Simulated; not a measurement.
# FH3OSiSn: a spread of methods and bases

How do the results and run time of FH3OSiSn respond when the settings are drawn wide?

Computed with an electronic-structure code, Gaussian basis. Level: the settings change from run to run.

**1. The geometry**

The geometry comes from an earlier relaxation with PBE0-D4 in a triple-zeta def2 set; it is a stationary point, not always the lowest conformer. Sn takes a core potential in def2 sets; no spin-orbit term is included.

SMILES `F[SiH]1[O][SnH2]1`, 7 atoms, charge 0, spin multiplicity 1.

Atoms are counted from 1 here; the program's logs count them from 0.

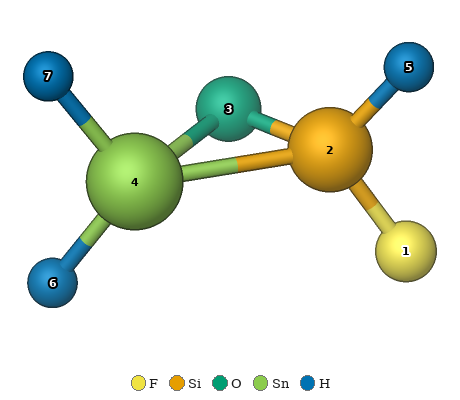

The geometry (fluorine yellow, silicon amber, oxygen teal, tin green, hydrogen blue); atoms are numbered from 1 in the order of the file.

Coordinates:

```tsv
atom	x (Å)	y (Å)	z (Å)
F1	0.2659	-1.3941	1.9970
Si2	0.6526	-0.8656	0.5512
O3	-0.4229	-1.0006	-0.6216
Sn4	-0.4148	1.1428	-0.3755
H5	2.0557	-1.2779	0.3352
H6	-2.0338	1.5507	-0.0131
H7	-0.0415	1.7769	-1.9190
```

**2. BLYP/STO-3G**

Options: high accuracy.

File in.yaml:

```yaml
crystal:
  periodic: [false, false, false]
  atoms:
    - {symbol: F, position_ang: [0.265905, -1.394121, 1.996987]}
    - {symbol: Si, position_ang: [0.652640, -0.865641, 0.551233]}
    - {symbol: O, position_ang: [-0.422944, -1.000563, -0.621619]}
    - {symbol: Sn, position_ang: [-0.414766, 1.142762, -0.375508]}
    - {symbol: H, position_ang: [2.055670, -1.277861, 0.335156]}
    - {symbol: H, position_ang: [-2.033776, 1.550666, -0.013116]}
    - {symbol: H, position_ang: [-0.041531, 1.776858, -1.919033]}
basis:
  gaussian: {orbitals: STO-3G}
hamiltonian: {xc: {name: BLYP}}
accuracy: high
output: {forces: true}
```

Run with:

```sh
$ dft run in.yaml --threads 2 --pin off --events-out ev --progress --plain --max-ram 4352MiB
```

Output, cut to the lines that bear on the results:

```text
Functional definition: BLYP
  name "BLYP"
  cite "Becke, Phys. Rev. A 38, 3098 (1988) doi:10.1103/PhysRevA.38.3098"
  cite "Lee, Yang & Parr, Phys. Rev. B 37, 785 (1988) doi:10.1103/PhysRevB.37.785"
[...]
984 factors; integrals over basis functions are off by at most 3.6e-8 eV
[...]
mean field -174849.45529770 eV, -6425.5989649731 hartree, gradient 5.9e-8 eV, S^2 0.000000; 0 other end points of the search recorded, 0 dependent functions left out
[...]
reference -174849.45533924 eV, -6425.5989664996 hartree; 42, 42 occupied and 7, 7 virtual orbitals, 984 factors
Total energy: -174849.45533924 eV, -6425.5989664996 hartree
Atom 0 at     0.265905    -1.394121     1.996987 Å, force    -0.584795    -0.974939     2.205125 eV/Å
Atom 1 at     0.652640    -0.865641     0.551233 Å, force     3.392286     2.082527     0.991817 eV/Å
Atom 2 at    -0.422944    -1.000563    -0.621619 Å, force    -3.166591     0.113381    -3.368326 eV/Å
Atom 3 at    -0.414766     1.142762    -0.375508 Å, force    -0.405490    -0.219084    -0.533804 eV/Å
Atom 4 at     2.055670    -1.277861     0.335156 Å, force    -0.034243    -0.066515    -0.037947 eV/Å
Atom 5 at    -2.033776     1.550666    -0.013116 Å, force     1.061556    -0.382431    -0.266413 eV/Å
Atom 6 at    -0.041531     1.776858    -1.919033 Å, force    -0.262723    -0.552940     1.009548 eV/Å
Dipole moment:     0.216844     0.003296     0.177402 e Å
```

Run time: 2.6 s. Hardware: 2 threads of Arm Neoverse V2, shared host.

Largest force 4.624 eV/Å, dipole 1.35 D.

**3. HSE06/def2-TZVPD**

Set apart from the defaults: multiplicity 3, D3(BJ) with three-body dispersion.

Changes to in.yaml since step 2:

```diff
@@ -11,5 +11,5 @@
 basis:
-  gaussian: {orbitals: STO-3G}
-hamiltonian: {xc: {name: BLYP}}
-accuracy: high
+  gaussian: {orbitals: def2-TZVPD}
+magnetization: {spin_polarized: true, initial_magnetization: 2}
+hamiltonian: {xc: {name: HSE06}, dispersion: d3bjatm}
 output: {forces: true}
```

Launched as before.

Output, cut to the lines that bear on the results:

```text
Functional definition: HSE06
  name "HSE06"
  cite "Heyd, Scuseria & Ernzerhof, J. Chem. Phys. 118, 8207 (2003) doi:10.1063/1.1564060"
  cite "Krukau, Vydrov, Izmaylov & Scuseria, J. Chem. Phys. 125, 224106 (2006) doi:10.1063/1.2404663"
  cite "Heyd & Scuseria, J. Chem. Phys. 120, 7274 (2004) doi:10.1063/1.1668634"
  cite "Ernzerhof & Perdew, J. Chem. Phys. 109, 3313 (1998) doi:10.1063/1.476928"
  cite "Perdew, Burke & Ernzerhof, Phys. Rev. Lett. 77, 3865 (1996) doi:10.1103/PhysRevLett.77.3865"
  parent pbe
[...]
  # The whole range is PBE's own exchange, as in plane waves. The composition of these papers is wPBEh.
[...]
1318 factors; their error is unknown
128 factors; integrals over basis functions are off by at most 1.0e-6 eV
[...]
mean field -18514.90659227 eV, -680.4102674115 hartree, gradient 6.5e-5 eV, S^2 2.007949; 0 other end points of the search recorded, 0 dependent functions left out
[...]
reference -18514.90665878 eV, -680.4102698557 hartree; 29, 27 occupied and 177, 179 virtual orbitals, 1318 factors
Total energy: -18515.01604859 eV, -680.4142898571 hartree
Atom 0 at     0.265905    -1.394121     1.996987 Å, force    -0.131112    -0.274003     0.161917 eV/Å
Atom 1 at     0.652640    -0.865641     0.551233 Å, force     1.167160    -2.319472     0.990161 eV/Å
Atom 2 at    -0.422944    -1.000563    -0.621619 Å, force     0.079043     0.177663     0.132610 eV/Å
Atom 3 at    -0.414766     1.142762    -0.375508 Å, force    -1.238281     3.663523    -0.908028 eV/Å
Atom 4 at     2.055670    -1.277861     0.335156 Å, force     0.229011    -0.287526    -0.140061 eV/Å
Atom 5 at    -2.033776     1.550666    -0.013116 Å, force    -0.281039    -0.498762     0.095431 eV/Å
Atom 6 at    -0.041531     1.776858    -1.919033 Å, force     0.175217    -0.461421    -0.332030 eV/Å
Dipole moment:     0.274360     0.063601     0.011284 e Å
```

Wall time 12 s (2 threads of Arm Neoverse V2, shared host); peak memory 0.75 GiB.

Largest force 3.972 eV/Å, dipole 1.35 D, ⟨S²⟩ 2.008.

**4. LC-wPBE/def2-mTZVPP**

Set apart from the defaults: atoms shaken by 0.15 Å, a grid of angular degree 23, the search for lower states set to light.

File in.yaml:

```yaml
crystal:
  periodic: [false, false, false]
  atoms:
    - {symbol: F, position_ang: [0.260968, -1.329964, 2.040822]}
    - {symbol: Si, position_ang: [0.885843, -0.875777, 0.479515]}
    - {symbol: O, position_ang: [-0.587609, -0.841590, -0.458146]}
    - {symbol: Sn, position_ang: [-0.405054, 1.158255, -0.472655]}
    - {symbol: H, position_ang: [1.962490, -1.503105, 0.218202]}
    - {symbol: H, position_ang: [-2.244697, 1.456192, -0.090275]}
    - {symbol: H, position_ang: [-0.076584, 1.825770, -1.962152]}
basis:
  gaussian: {orbitals: def2-mTZVPP, final_grid: {core_spheres: 8, valence_spheres: 7, degree: 23}}
hamiltonian: {xc: {name: LC-wPBE}}
scf: {lower_state_search: light}
output: {forces: true}
```

Same command.

Output, cut to the lines that bear on the results:

```text
Functional definition: LC-wPBE
  name "LC-wPBE"
  cite "Vydrov & Scuseria, J. Chem. Phys. 125, 234109 (2006) doi:10.1063/1.2409292"
  cite "Heyd & Scuseria, J. Chem. Phys. 120, 7274 (2004) doi:10.1063/1.1668634"
  cite "Ernzerhof & Perdew, J. Chem. Phys. 109, 3313 (1998) doi:10.1063/1.476928"
  cite "Perdew, Burke & Ernzerhof, Phys. Rev. Lett. 77, 3865 (1996) doi:10.1103/PhysRevLett.77.3865"
  parent pbe
[...]
1098 factors; their error is unknown
447 factors; integrals over basis functions are off by at most 2.0e-5 eV
[...]
mean field -18519.33955070 eV, -680.5731756289 hartree, gradient 3.8e-5 eV, S^2 0.000000; 0 other end points of the search recorded, 0 dependent functions left out
[...]
reference -18519.33955070 eV, -680.5731756292 hartree; 28, 28 occupied and 98, 98 virtual orbitals, 1098 factors
Total energy: -18519.33955070 eV, -680.5731756292 hartree
Atom 0 at     0.260968    -1.329964     2.040822 Å, force     1.860780     0.679543    -2.587646 eV/Å
Atom 1 at     0.885843    -0.875777     0.479515 Å, force   -10.548530     3.784163     2.585035 eV/Å
Atom 2 at    -0.587609    -0.841590    -0.458146 Å, force     2.964006    -1.671828     0.513979 eV/Å
Atom 3 at    -0.405054     1.158255    -0.472655 Å, force    -1.537464    -0.072747     1.326754 eV/Å
Atom 4 at     1.962490    -1.503105     0.218202 Å, force     4.974969    -3.003970    -1.206681 eV/Å
Atom 5 at    -2.244697     1.456192    -0.090275 Å, force     2.164575     0.110641    -0.140225 eV/Å
Atom 6 at    -0.076584     1.825770    -1.962152 Å, force     0.121664     0.174198    -0.491216 eV/Å
Dipole moment:     0.573741     0.362353    -0.275546 e Å
```

It took 1.8 s on 2 threads of Arm Neoverse V2, shared host.

Largest force 11.501 eV/Å, dipole 3.52 D.

**5. r2SCANh/def2-SVP**

Set apart from the defaults: atoms shaken by 0.15 Å, a grid of angular degree 23, a point charge of -1.00 e beside it, high accuracy.

File in.yaml:

```yaml
crystal:
  periodic: [false, false, false]
  atoms:
    - {symbol: F, position_ang: [0.380378, -1.348279, 2.188497]}
    - {symbol: Si, position_ang: [0.447279, -0.688368, 0.381944]}
    - {symbol: O, position_ang: [-0.720769, -0.961030, -0.934331]}
    - {symbol: Sn, position_ang: [-0.522589, 1.281224, -0.439227]}
    - {symbol: H, position_ang: [1.856187, -1.437681, 0.380526]}
    - {symbol: H, position_ang: [-1.795146, 1.512180, 0.198518]}
    - {symbol: H, position_ang: [0.006876, 1.742482, -2.010336]}
basis:
  gaussian: {orbitals: def2-SVP, final_grid: {core_spheres: 8, valence_spheres: 7, degree: 23}, point_charges: [{charge: -1.00, position_ang: [5.429, -0.583, 0.771]}]}
hamiltonian: {xc: {name: r2SCANh}}
accuracy: high
output: {forces: true}
```

Same command.

Output, cut to the lines that bear on the results:

```text
Functional definition: r2SCANh
  name "r2SCANh"
  cite "Bursch, Neugebauer, Ehlert & Grimme, J. Chem. Phys. 156, 134105 (2022) doi:10.1063/5.0086040"
  cite "Furness, Kaplan, Ning, Perdew & Sun, J. Phys. Chem. Lett. 11, 8208 (2020) doi:10.1021/acs.jpclett.0c02405"
  cite "Furness, Kaplan, Ning, Perdew & Sun, J. Phys. Chem. Lett. 11, 9248 (2020) doi:10.1021/acs.jpclett.0c03077"
  parent r2scan
[...]
1941 factors; integrals over basis functions are off by at most 9.2e-9 eV
[...]
mean field -18512.72694969 eV, -680.3301670241 hartree, gradient 2.1e-8 eV, S^2 0.000000; 0 other end points of the search recorded, 0 dependent functions left out
[...]
reference -18512.72695052 eV, -680.3301670546 hartree; 28, 28 occupied and 59, 59 virtual orbitals, 1941 factors
Total energy: -18512.72695052 eV, -680.3301670546 hartree
Atom 0 at     0.380378    -1.348279     2.188497 Å, force    -1.002724     1.786529    -3.773761 eV/Å
Atom 1 at     0.447279    -0.688368     0.381944 Å, force     1.397703    -5.247744     2.159266 eV/Å
Atom 2 at    -0.720769    -0.961030    -0.934331 Å, force     2.145686     1.779118     3.422297 eV/Å
Atom 3 at    -0.522589     1.281224    -0.439227 Å, force     4.957446    -1.415575    -3.768283 eV/Å
Atom 4 at     1.856187    -1.437681     0.380526 Å, force    -1.341834     1.152710    -0.780025 eV/Å
Atom 5 at    -1.795146     1.512180     0.198518 Å, force    -5.754971     1.553171     2.358793 eV/Å
Atom 6 at     0.006876     1.742482    -2.010336 Å, force    -0.327929     0.348756     0.427180 eV/Å
Dipole moment:     0.266351     0.940692    -0.249410 e Å
```

Run time: 3.4 s. Hardware: 2 threads of Arm Neoverse V2, shared host.

Largest force 6.411 eV/Å, dipole 4.85 D.

**6. revPBE/def2-TZVPD**

This run has D4 dispersion, high accuracy.

File in.yaml:

```yaml
crystal:
  periodic: [false, false, false]
  atoms:
    - {symbol: F, position_ang: [0.265905, -1.394121, 1.996987]}
    - {symbol: Si, position_ang: [0.652640, -0.865641, 0.551233]}
    - {symbol: O, position_ang: [-0.422944, -1.000563, -0.621619]}
    - {symbol: Sn, position_ang: [-0.414766, 1.142762, -0.375508]}
    - {symbol: H, position_ang: [2.055670, -1.277861, 0.335156]}
    - {symbol: H, position_ang: [-2.033776, 1.550666, -0.013116]}
    - {symbol: H, position_ang: [-0.041531, 1.776858, -1.919033]}
basis:
  gaussian: {orbitals: def2-TZVPD}
hamiltonian: {xc: {name: revPBE}, dispersion: d4}
accuracy: high
output: {forces: true}
```

The command is unchanged.

Output, cut to the lines that bear on the results:

```text
Functional definition: revPBE
  name "revPBE"
  cite "Zhang & Yang, Phys. Rev. Lett. 80, 890 (1998) doi:10.1103/PhysRevLett.80.890"
  cite "Perdew, Burke & Ernzerhof, Phys. Rev. Lett. 77, 3865 (1996) doi:10.1103/PhysRevLett.77.3865"
[...]
3554 factors; integrals over basis functions are off by at most 3.7e-9 eV
[...]
mean field -18524.20360624 eV, -680.7519263731 hartree, gradient 3.4e-8 eV, S^2 0.000000; 0 other end points of the search recorded, 0 dependent functions left out
[...]
reference -18524.20361252 eV, -680.7519266038 hartree; 28, 28 occupied and 178, 178 virtual orbitals, 3554 factors
Total energy: -18524.61787880 eV, -680.7671506090 hartree
Atom 0 at     0.265905    -1.394121     1.996987 Å, force    -0.209221    -0.313323     0.814828 eV/Å
Atom 1 at     0.652640    -0.865641     0.551233 Å, force     0.679556     0.262362    -0.009602 eV/Å
Atom 2 at    -0.422944    -1.000563    -0.621619 Å, force    -0.606509    -0.540064    -0.730703 eV/Å
Atom 3 at    -0.414766     1.142762    -0.375508 Å, force     0.131765     0.563538     0.185832 eV/Å
Atom 4 at     2.055670    -1.277861     0.335156 Å, force     0.223808    -0.079980    -0.043353 eV/Å
Atom 5 at    -2.033776     1.550666    -0.013116 Å, force    -0.252707     0.035908     0.031892 eV/Å
Atom 6 at    -0.041531     1.776858    -1.919033 Å, force     0.033308     0.071558    -0.248895 eV/Å
Dipole moment:     0.222166     0.379583     0.007239 e Å
```

It took 19 s on 2 threads of Arm Neoverse V2, shared host; peak memory 1.1 GiB.

Largest force 1.092 eV/Å, dipole 2.11 D.

[end of part 1 of 2]
